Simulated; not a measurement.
# Run report: Ta8SiN8, geometry relaxation (part 1 of 5)

The run: geometry relaxation of Ta8SiN8 (slab, 17 atoms in the cell). Method and program: DFT LDA, scalar-relativistic, plane waves, PAW, spin-polarised.

The structure derives from an entry of the Crystallography Open Database. The input holds or restrains some coordinates. Forces given for the steps count only the free coordinates. It belongs to a series of runs on one base structure; here: Si at a bridge Ta-Ta site, atoms relaxed. Figures and captions count atoms from 1; the log counts them from 0 in places.

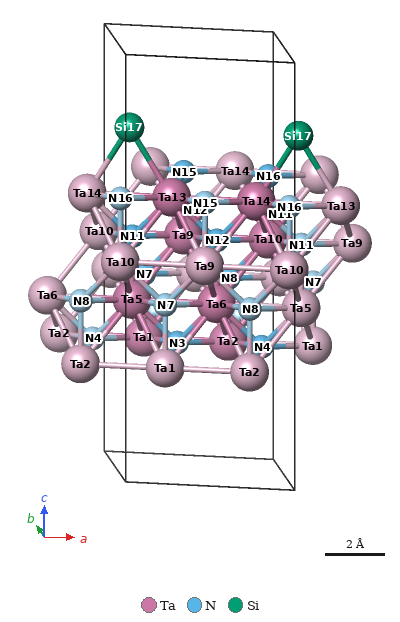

The starting structure (ball-and-stick view of the cell of the calculation, with the vacuum cut short, seen slightly off an axis; neighbours outside the cell are drawn fainter; atoms are numbered from 1 in the order of the input). An atom can appear more than once, as a periodic image.

Input:
```yaml
crystal:
  lattice:
    - [5.87599772, 0.0, 0.0]
    - [-1.46899943, 3.84520051, 0.0]
    - [0.0, 0.0, 25.1210197522]
  atoms:
    - { symbol: Ta, position: [0.216218995, 0.86487598, 0.3383620603] }
    - { symbol: Ta, position: [0.716218995, 0.86487598, 0.3383620603] }
    - { symbol: "N", position: [0.359462795, 0.43785118, 0.3510187319] }
    - { symbol: "N", position: [0.859462795, 0.43785118, 0.3510187319] }
    - { symbol: Ta, position: [0.07568179, 0.30272717, 0.4143020706] }
    - { symbol: Ta, position: [0.57568179, 0.30272717, 0.4143020706] }
    - { symbol: "N", position: [0.21892559, 0.87570236, 0.4269587326] }
    - { symbol: "N", position: [0.71892559, 0.87570236, 0.4269587326] }
    - { symbol: Ta, position: [0.435144585, 0.74057835, 0.4902420809] }
    - { symbol: Ta, position: [0.935144585, 0.74057835, 0.4902420809] }
    - { symbol: "N", position: [0.078388385, 0.31355355, 0.5028987429] }
    - { symbol: "N", position: [0.578388385, 0.31355355, 0.5028987429] }
    - { symbol: Ta, position: [0.29460738, 0.17842953, 0.5661820816] }
    - { symbol: Ta, position: [0.79460738, 0.17842953, 0.5661820816] }
    - { symbol: "N", position: [0.43785118, 0.75140473, 0.5788387532] }
    - { symbol: "N", position: [0.93785118, 0.75140473, 0.5788387532] }
    - { symbol: Si, position: [0.04460738, 0.17842953, 0.6616379397], spin: 2.0 }
basis:
  ecutwfc: 420.0
  fft_grid_basis: typed
kpoints:
  mp_grid: { grid: [5, 7, 1] }
hamiltonian:
  xc: lda
  pseudopotentials: { kind: paw }
scf:
  occupations: { method: gaussian, width: 0.05 }
output:
  forces: true
  eigenvalues: true
  populations: true
efield:
  axis: 3
  dipole_correction: true
  ramp_width: 0.04
magnetization:
  spin_polarized: true
relax:
  adjacent_minimum: "off"
  f_tol: 0.04
  max_steps: 40
  constraints: [{ sites: [0, 1, 2, 3, 4, 5, 6, 7] }]
```

Launched with:
```bash
dft run input.yaml --threads 4 --pin off --max-ram 8847MiB --backend cpu --events-out ev --progress --plain --runs-dir out
```

Log:
```
Engine: dft, aarch64-unknown-linux-gnu
Pseudopotentials: kind: paw
Pseudopotential: Ta, paw, valence charge 13, recommended cutoff 420 eV (normal), Ta.paw
Pseudopotential: N, paw, valence charge 5, recommended cutoff 420 eV (normal), N.paw
Pseudopotential: Si, paw, valence charge 4, recommended cutoff 420 eV (normal), Si.paw
Functional definition: SPW92
  exchange = slater_x
  correlation = pw_c
Crystal: 17 atoms, lattice volume = 567.594 Å³
Basis set: ecut = 420 eV, 11079 PW (Γ)
Bands: 92, of which v1, the nominal top of the filled ones, is band 74 counted from 1 (73 counted from 0)
Symmetry: 1 space group operations
k-points: 18 of 35 (time reversal used)
Non-local potential: Ta, projectors of the file, l = 0: 3, l = 1: 2, l = 2: 2, l = 3: 1
Non-local potential: N, projectors of the file, l = 0: 2, l = 1: 2, l = 2: 1
Non-local potential: Si, projectors of the file, l = 0: 2, l = 1: 2, l = 2: 2
PAW form: soft (Blöchl's): semilocal exchange-correlation on the pseudo side does not see the compensation charge
PAW frozen core: Ta, regenerated for the run's functional, and the local potential with it (the file was generated under x = pbe(κ = 0.804, μ = 0.2195149727645171), c = pbe(β = 0.06672455060314922))
PAW frozen core: N, regenerated for the run's functional, and the local potential with it (the file was generated under x = pbe(κ = 0.804, μ = 0.2195149727645171), c = pbe(β = 0.06672455060314922))
PAW frozen core: Si, regenerated for the run's functional, and the local potential with it (the file was generated under x = pbe(κ = 0.804, μ = 0.2195149727645171), c = pbe(β = 0.06672455060314922))
PAW one-centre angular grid: Ta, 590 points (default); XC on 64 Gauss nodes
PAW one-centre angular grid: N, 110 points (default); XC on 64 Gauss nodes
PAW one-centre angular grid: Si, 110 points (default); XC on 64 Gauss nodes
Initial density: superposition of atomic densities (neutral atoms: chi_scale 0, normalization atom)
Starting moments: Σ|m| = 2 μB on 1 of 17 sites
Initial wavefunctions: pseudopotential atomic-orbital guess
Functional: x = slater, c = lda
SCF iter   1: F=—  HF=-81085.353041 eV  |F-HF|=—  |Δ(HF+E_count)|=         —  Δρ=4.17e-2 (↑4.17e-2 ↓4.12e-2)  dr2=1.01e2  dr2_m=9.91e-2  M=0.968 μB ∫|m|=1.230 μB  β_m=0.58  ethr=3.10e-3  p=0.000 e·Å  D=8.35e-8 V/Å  ΔV_dip=-0.00 eV  dr2_dipole=6.68e0  V_vac-E_F(+/−)=6.58/6.58 eV  ⟨swp⟩=8.8  Hψ=16782  notcnv=0  defer=29
Mixer restart at iter 1: flushing history
efield: sawtooth ramp at fractional position 0.9800 (placed from the atoms, in the widest stretch of the axis that holds none; the zero of the levels goes with the place), width 0.0400; the density the first Hamiltonian is built on has a dipole p = 0.000 e·Å; the dipole correction subtracts the counter field D = 8.35e-8 V/Å, which shifts the + side's vacuum level by -0.00 eV against the − side's; the planar-averaged density in the ramp window peaks in size at 2.4e-6 e/Å³
preconditioner: auto → LDOS  [metal: Δε(μ)=0.003 eV  Ē_g=9.875 eV  σ=0.050 eV  W_gap=0.04  n_scr=90 (ndim 8)  ℏωp=14.3 eV  f_vac=0.558  D(μ)=8.43/eV (n_scr^D=34)]
spin=Collinear: LDOS preconditioning applied to the charge; magnetization (m = ρ↑ − ρ↓) channel mixes plain (no charge-response kernel on spin).
SCF iter   2: F=—  HF=-81073.225738 eV  |F-HF|=—  |Δ(HF+E_count)|=    1.21e1  Δρ=1.77e-2 (↑1.77e-2 ↓1.73e-2)  dr2=3.36e1  dr2_m=2.74e-2  M=0.779 μB ∫|m|=1.027 μB  β_m=0.39  ethr=3.10e-3  p=0.004 e·Å  D=1.42e-3 V/Å  ΔV_dip=-0.04 eV  dr2_dipole=3.38e0  V_vac-E_F(+/−)=5.73/5.77 eV  ⟨swp⟩=4.8  Hψ=7652  notcnv=0  defer=382
density mixer auto → msr1: a metal under ldos (density of states about μ 1.02 of a free-electron gas's, 90 screened modes)
SCF iter   3: F=—  HF=-81070.442799 eV  |F-HF|=—  |Δ(HF+E_count)|=    2.78e0  Δρ=8.37e-3 (↑8.37e-3 ↓8.28e-3)  dr2=5.69e0  dr2_m=5.75e-3  M=0.616 μB ∫|m|=0.846 μB  β_m=0.54  ethr=3.10e-3  p=-0.038 e·Å  D=-1.23e-2 V/Å  ΔV_dip=0.31 eV  dr2_dipole=1.00e-2  V_vac-E_F(+/−)=5.11/4.80 eV  ⟨swp⟩=3.7  Hψ=5744  notcnv=0  defer=400
SCF iter   4: F=—  HF=-81070.082703 eV  |F-HF|=—  |Δ(HF+E_count)|=   3.60e-1  Δρ=3.62e-3 (↑3.62e-3 ↓3.47e-3)  dr2=1.52e0  dr2_m=4.17e-3  M=0.485 μB ∫|m|=0.699 μB  β_m=0.70  ethr=3.10e-3  p=-0.054 e·Å  D=-1.72e-2 V/Å  ΔV_dip=0.43 eV  dr2_dipole=1.41e-1  V_vac-E_F(+/−)=5.04/4.61 eV  ⟨swp⟩=2.0  Hψ=3924  notcnv=0  defer=408
SCF iter   5: F=—  HF=-81070.002298 eV  |F-HF|=—  |Δ(HF+E_count)|=   8.04e-2  Δρ=1.68e-3 (↑1.66e-3 ↓1.68e-3)  dr2=1.87e-1  dr2_m=1.82e-3  M=0.303 μB ∫|m|=0.555 μB  β_m=0.74  ethr=1.03e-3  p=-0.076 e·Å  D=-2.43e-2 V/Å  ΔV_dip=0.61 eV  dr2_dipole=3.22e-2  V_vac-E_F(+/−)=4.95/4.34 eV  ⟨swp⟩=3.1  Hψ=3722  notcnv=0  defer=411
SCF iter   6: F=—  HF=-81070.005692 eV  |F-HF|=—  |Δ(HF+E_count)|=         —  Δρ=1.09e-3 (↑1.09e-3 ↓9.70e-4)  dr2=2.23e-2  dr2_m=2.30e-3  M=0.101 μB ∫|m|=0.421 μB  β_m=0.74  ethr=1.26e-4  p=-0.080 e·Å  D=-2.56e-2 V/Å  ΔV_dip=0.64 eV  dr2_dipole=2.66e-4  V_vac-E_F(+/−)=4.96/4.32 eV  ⟨swp⟩=2.9  Hψ=5100  notcnv=0  defer=402
SCF iter   7: F=—  HF=-81070.006249 eV  |F-HF|=—  |Δ(HF+E_count)|=   5.57e-4  Δρ=6.33e-4 (↑6.33e-4 ↓5.39e-4)  dr2=7.19e-3  dr2_m=1.30e-3  M=-0.066 μB ∫|m|=0.407 μB  β_m=0.79  ethr=1.51e-5  p=-0.081 e·Å  D=-2.59e-2 V/Å  ΔV_dip=0.65 eV  dr2_dipole=1.32e-3  V_vac-E_F(+/−)=4.97/4.32 eV  ⟨swp⟩=2.5  Hψ=4945  notcnv=0  defer=400
SCF iter   8: F=—  HF=-81070.008565 eV  |F-HF|=—  |Δ(HF+E_count)|=   2.32e-3  Δρ=5.92e-4 (↑5.92e-4 ↓4.79e-4)  dr2=1.82e-3  dr2_m=1.27e-3  M=-0.225 μB ∫|m|=0.444 μB  β_m=0.74  ethr=4.86e-6  p=-0.080 e·Å  D=-2.56e-2 V/Å  ΔV_dip=0.64 eV  dr2_dipole=4.18e-5  V_vac-E_F(+/−)=4.97/4.33 eV  ⟨swp⟩=2.1  Hψ=4272  notcnv=0  defer=400
SCF iter   9: F=—  HF=-81070.015173 eV  |F-HF|=—  |Δ(HF+E_count)|=   6.61e-3  Δρ=6.99e-4 (↑6.99e-4 ↓5.34e-4)  dr2=1.16e-2  dr2_m=1.84e-3  M=-0.572 μB ∫|m|=0.608 μB  β_m=0.42  ethr=1.23e-6  p=-0.078 e·Å  D=-2.50e-2 V/Å  ΔV_dip=0.63 eV  dr2_dipole=5.48e-3  V_vac-E_F(+/−)=4.96/4.33 eV  ⟨swp⟩=3.2  Hψ=6278  notcnv=0  defer=400  recentre
SCF iter  10: F=—  HF=-81070.013661 eV  |F-HF|=—  |Δ(HF+E_count)|=   1.51e-3  Δρ=6.89e-4 (↑6.89e-4 ↓5.27e-4)  dr2=7.21e-3  dr2_m=1.83e-3  M=-0.495 μB ∫|m|=0.597 μB  β_m=0.39  ethr=1.23e-6  p=-0.080 e·Å  D=-2.54e-2 V/Å  ΔV_dip=0.64 eV  dr2_dipole=3.14e-3  V_vac-E_F(+/−)=4.96/4.32 eV  ⟨swp⟩=2.4  Hψ=4439  notcnv=0  defer=399
SCF iter  11: F=-81069.952281 eV  HF=-81070.022133 eV  |F-HF|=6.99e-2  |Δ(HF+E_count)|=   8.47e-3  Δρ=8.45e-4 (↑8.45e-4 ↓5.07e-4)  dr2=5.02e-2  dr2_m=1.99e-3  M=-0.805 μB ∫|m|=0.810 μB  β_m=0.39  ethr=1.23e-6  p=-0.079 e·Å  D=-2.52e-2 V/Å  ΔV_dip=0.63 eV  dr2_dipole=2.48e-2  V_vac-E_F(+/−)=4.95/4.32 eV  ⟨swp⟩=3.1  Hψ=5876  notcnv=0  defer=399  recentre
SCF iter  12: F=-81069.966838 eV  HF=-81070.019598 eV  |F-HF|=5.28e-2  |Δ(HF+E_count)|=   2.53e-3  Δρ=8.31e-4 (↑8.31e-4 ↓5.09e-4)  dr2=3.86e-2  dr2_m=2.11e-3  M=-0.722 μB ∫|m|=0.738 μB  β_m=0.36  ethr=1.23e-6  p=-0.078 e·Å  D=-2.49e-2 V/Å  ΔV_dip=0.63 eV  dr2_dipole=1.89e-2  V_vac-E_F(+/−)=4.96/4.33 eV  ⟨swp⟩=2.3  Hψ=4169  notcnv=0  defer=399
SCF iter  13: F=-81069.928380 eV  HF=-81070.027307 eV  |F-HF|=9.89e-2  |Δ(HF+E_count)|=   7.71e-3  Δρ=8.19e-4 (↑8.19e-4 ↓4.57e-4)  dr2=6.93e-2  dr2_m=1.68e-3  M=-0.973 μB ∫|m|=0.977 μB  β_m=0.20  ethr=1.23e-6  p=-0.082 e·Å  D=-2.62e-2 V/Å  ΔV_dip=0.66 eV  dr2_dipole=3.43e-2  V_vac-E_F(+/−)=4.95/4.30 eV  ⟨swp⟩=3.1  Hψ=5837  notcnv=0  defer=399  recentre
SCF iter  14: F=-81070.020925 eV  HF=-81070.021323 eV  |F-HF|=3.98e-4  |Δ(HF+E_count)|=   5.98e-3  Δρ=6.21e-4 (↑6.21e-4 ↓5.12e-4)  dr2=2.73e-3  dr2_m=1.55e-3  M=-0.748 μB ∫|m|=0.801 μB  β_m=0.12  ethr=1.23e-6  p=-0.085 e·Å  D=-2.72e-2 V/Å  ΔV_dip=0.68 eV  dr2_dipole=7.91e-4  V_vac-E_F(+/−)=4.97/4.29 eV  ⟨swp⟩=3.3  Hψ=4982  notcnv=0  defer=394
SCF iter  15: F=-81070.027760 eV  HF=-81070.027402 eV  |F-HF|=3.59e-4  |Δ(HF+E_count)|=   6.08e-3  Δρ=4.96e-4 (↑4.96e-4 ↓4.13e-4)  dr2=1.39e-3  dr2_m=9.93e-4  M=-0.954 μB ∫|m|=0.996 μB  β_m=0.66  ethr=1.23e-6  p=-0.092 e·Å  D=-2.94e-2 V/Å  ΔV_dip=0.74 eV  dr2_dipole=2.58e-4  V_vac-E_F(+/−)=4.97/4.23 eV  ⟨swp⟩=3.1  Hψ=5942  notcnv=0  defer=394
SCF iter  16: F=-81070.027581 eV  HF=-81070.036494 eV  |F-HF|=8.91e-3  |Δ(HF+E_count)|=   9.09e-3  Δρ=4.58e-4 (↑3.26e-4 ↓4.58e-4)  dr2=7.25e-3  dr2_m=5.49e-4  M=-1.580 μB ∫|m|=1.587 μB  β_m=0.60  ethr=9.38e-7  p=-0.107 e·Å  D=-3.42e-2 V/Å  ΔV_dip=0.86 eV  dr2_dipole=2.88e-3  V_vac-E_F(+/−)=4.98/4.12 eV  ⟨swp⟩=4.6  Hψ=7844  notcnv=0  defer=393  recentre
SCF iter  17: F=-81070.031011 eV  HF=-81070.036971 eV  |F-HF|=5.96e-3  |Δ(HF+E_count)|=   4.77e-4  Δρ=3.19e-4 (↑2.41e-4 ↓3.19e-4)  dr2=4.40e-3  dr2_m=3.02e-4  M=-1.603 μB ∫|m|=1.611 μB  β_m=0.90  ethr=9.38e-7  p=-0.108 e·Å  D=-3.43e-2 V/Å  ΔV_dip=0.86 eV  dr2_dipole=2.18e-3  V_vac-E_F(+/−)=4.98/4.12 eV  ⟨swp⟩=2.1  Hψ=4445  notcnv=0  defer=393
SCF iter  18: F=-81070.036681 eV  HF=-81070.036937 eV  |F-HF|=2.56e-4  |Δ(HF+E_count)|=         —  Δρ=2.67e-4 (↑2.46e-4 ↓2.67e-4)  dr2=5.86e-4  dr2_m=2.92e-4  M=-1.664 μB ∫|m|=1.678 μB  β_m=0.90  ethr=9.38e-7  p=-0.110 e·Å  D=-3.50e-2 V/Å  ΔV_dip=0.88 eV  dr2_dipole=1.65e-4  V_vac-E_F(+/−)=4.98/4.10 eV  ⟨swp⟩=3.0  Hψ=4774  notcnv=0  defer=393
SCF iter  19: F=—  HF=-81070.036029 eV  |F-HF|=—  |Δ(HF+E_count)|=   9.08e-4  Δρ=3.72e-4 (↑3.72e-4 ↓3.36e-4)  dr2=2.44e-3  dr2_m=5.86e-4  M=-1.433 μB ∫|m|=1.441 μB  β_m=0.71  ethr=3.96e-7  p=-0.100 e·Å  D=-3.20e-2 V/Å  ΔV_dip=0.80 eV  dr2_dipole=1.20e-3  V_vac-E_F(+/−)=4.98/4.17 eV  ⟨swp⟩=4.1  Hψ=7351  notcnv=0  defer=392  recentre
SCF iter  20: F=—  HF=-81070.037666 eV  |F-HF|=—  |Δ(HF+E_count)|=   1.64e-3  Δρ=8.49e-5 (↑6.96e-5 ↓8.49e-5)  dr2=9.64e-4  dr2_m=1.77e-5  M=-1.619 μB ∫|m|=1.632 μB  β_m=0.85  ethr=3.96e-7  p=-0.107 e·Å  D=-3.42e-2 V/Å  ΔV_dip=0.86 eV  dr2_dipole=5.22e-4  V_vac-E_F(+/−)=4.98/4.12 eV  ⟨swp⟩=3.8  Hψ=7014  notcnv=0  defer=389
SCF iter  21: F=—  HF=-81070.037686 eV  |F-HF|=—  |Δ(HF+E_count)|=   2.00e-5  Δρ=6.90e-5 (↑6.90e-5 ↓5.63e-5)  dr2=2.69e-4  dr2_m=1.60e-5  M=-1.592 μB ∫|m|=1.604 μB  β_m=0.92  ethr=3.96e-7  p=-0.107 e·Å  D=-3.42e-2 V/Å  ΔV_dip=0.86 eV  dr2_dipole=1.26e-4  V_vac-E_F(+/−)=4.98/4.12 eV  ⟨swp⟩=2.0  Hψ=3635  notcnv=0  defer=389
SCF iter  22: F=—  HF=-81070.037694 eV  |F-HF|=—  |Δ(HF+E_count)|=   8.26e-6  Δρ=5.93e-5 (↑5.93e-5 ↓5.14e-5)  dr2=2.69e-5  dr2_m=1.44e-5  M=-1.617 μB ∫|m|=1.631 μB  β_m=0.96  ethr=1.81e-7  p=-0.109 e·Å  D=-3.48e-2 V/Å  ΔV_dip=0.88 eV  dr2_dipole=9.85e-6  V_vac-E_F(+/−)=4.99/4.11 eV  ⟨swp⟩=2.6  Hψ=4669  notcnv=0  defer=389
SCF iter  23: F=—  HF=-81070.037706 eV  |F-HF|=—  |Δ(HF+E_count)|=   1.26e-5  Δρ=3.22e-5 (↑3.02e-5 ↓3.22e-5)  dr2=1.46e-5  dr2_m=3.49e-6  M=-1.596 μB ∫|m|=1.610 μB  β_m=0.84  ethr=1.82e-8  p=-0.108 e·Å  D=-3.44e-2 V/Å  ΔV_dip=0.86 eV  dr2_dipole=4.38e-6  V_vac-E_F(+/−)=4.99/4.12 eV  ⟨swp⟩=3.7  Hψ=6963  notcnv=0  defer=389
SCF iter  24: F=—  HF=-81070.037715 eV  |F-HF|=—  |Δ(HF+E_count)|=   8.89e-6  Δρ=7.95e-6 (↑7.95e-6 ↓7.16e-6)  dr2=1.80e-6  dr2_m=1.52e-7  M=-1.606 μB ∫|m|=1.620 μB  β_m=0.78  ethr=9.85e-9  p=-0.109 e·Å  D=-3.46e-2 V/Å  ΔV_dip=0.87 eV  dr2_dipole=1.40e-7  V_vac-E_F(+/−)=4.99/4.12 eV  ⟨swp⟩=2.8  Hψ=5869  notcnv=0  defer=389
SCF iter  25: F=—  HF=-81070.037715 eV  |F-HF|=—  |Δ(HF+E_count)|=   5.62e-7  Δρ=9.47e-6 (↑9.47e-6 ↓7.43e-6)  dr2=3.60e-6  dr2_m=2.78e-7  M=-1.602 μB ∫|m|=1.616 μB  β_m=0.70  ethr=1.22e-9  p=-0.108 e·Å  D=-3.46e-2 V/Å  ΔV_dip=0.87 eV  dr2_dipole=1.84e-6  V_vac-E_F(+/−)=4.99/4.12 eV  ⟨swp⟩=23.7  Hψ=21853  notcnv=0
iter 26 did not close the SCF: its close was put off for an unfilled level that stood over its bar (scf_convergence_deferred on its scf_iter line)
SCF iter  26: F=-81070.037715 eV  HF=-81070.037716 eV  |F-HF|=9.94e-7  |Δ(HF+E_count)|=   8.65e-7  Δρ=2.76e-6 (↑2.76e-6 ↓1.85e-6)  dr2=6.85e-7  dr2_m=1.82e-8  M=-1.604 μB ∫|m|=1.618 μB  β_m=0.68  ethr=1.22e-9  p=-0.109 e·Å  D=-3.46e-2 V/Å  ΔV_dip=0.87 eV  dr2_dipole=3.78e-7  V_vac-E_F(+/−)=4.99/4.12 eV  ⟨swp⟩=5.2  Hψ=7923  notcnv=0
SCF iter  27: F=-81070.037716 eV  HF=-81070.037716 eV  |F-HF|=1.69e-8  |Δ(HF+E_count)|=   5.26e-8  Δρ=5.57e-7 (↑5.57e-7 ↓4.00e-7)  dr2=1.42e-8  dr2_m=8.45e-10  M=-1.605 μB ∫|m|=1.619 μB  ethr=4.63e-10  p=-0.109 e·Å  D=-3.46e-2 V/Å  ΔV_dip=0.87 eV  dr2_dipole=6.59e-9  V_vac-E_F(+/−)=4.99/4.12 eV  ⟨swp⟩=1.7  Hψ=7371  notcnv=0
at 2 of the mixer's solves, the last at iteration 12, it left a direction of its history that read negative out of its fit and stepped the other way along it
SCF 1 converged in 27 iterations: F = -81070.037716 eV  dr2 = 1.42e-8
  greatest PAW one-centre occupation: 1.000 electrons in one spin orbital (limit 2), on the Ta atom at site 5 (counted from 0), in its partial waves of l = 0
relax step   1: F+E_penalty+E_count = -81070.03771564 eV  Δ(F+E_penalty+E_count) = +0.000e0 eV  max|allowed force component| = 2.424e0 eV/Å  Δτ_max = 0.0000 Å  (27 SCF iters, dr2 threshold 4.00e-5 eV, accepted)
Initial density: handed on by an earlier stage of this run
Starting moments: Σ|m| = 2 μB on 1 of 17 sites; this step starts from the density that it was given
Initial wavefunctions: those handed on with the density
iter 1 solved again at ethr=4.82e-4 eV; its pass at ethr=3.10e-3 eV (dr2=7.14e-1 eV) is discarded
```

The LDA relaxation behind this (17 atoms in its input) took 70 min (wall time) on 4 threads of Arm Neoverse N1, with a peak memory of 2.2 GiB. The host was shared, so the time is rough. The program was a development build.
